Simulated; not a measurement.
# The band structure of CaC₂

CaC₂, orthorhombic, space group Immm (No. 71); a = 3.733 Å, b = 4.844 Å and c = 5.261 Å. The plot shows bands computed with PBEsol (a plane-wave cutoff of 420 eV and 10 × 10 × 10 k-points). Dots are the computed points. Zero is the top of the valence band.

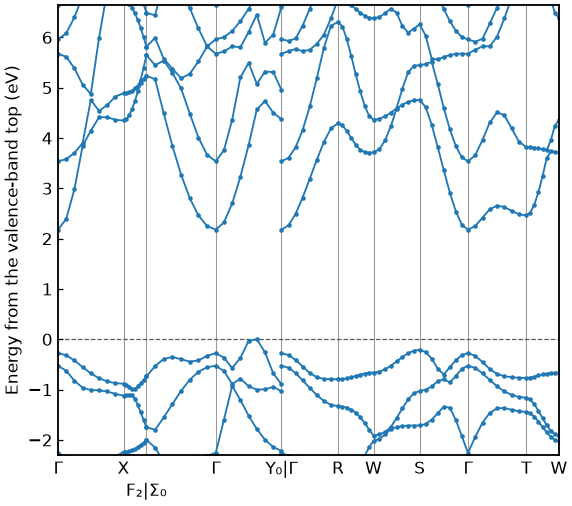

On the lines shown, the highest filled state is between Y₀ and Γ (about 37 % of the way from Y₀), the lowest empty one at Γ. That makes an indirect gap of 2.18 eV. Vertical transitions start at 2.46 eV, at Γ. Gaps from PBEsol tend to fall short of measured ones, often by a third or more. Whether CaC₂ takes this structure at room conditions isn't tested here.

Wall times of the underlying runs (PBEsol, CaC2, 3 atoms, k-mesh 10×10×10, cutoff 420 eV), all on 2 threads of Arm Neoverse V1, shared host:

| run | dense mesh | wall time |
| --- | --- | --- |
| cell relaxation | – | 8.4 s |
| SCF, dense-mesh levels and bands, from a saved state | 12×12×12 | 8.8 s |
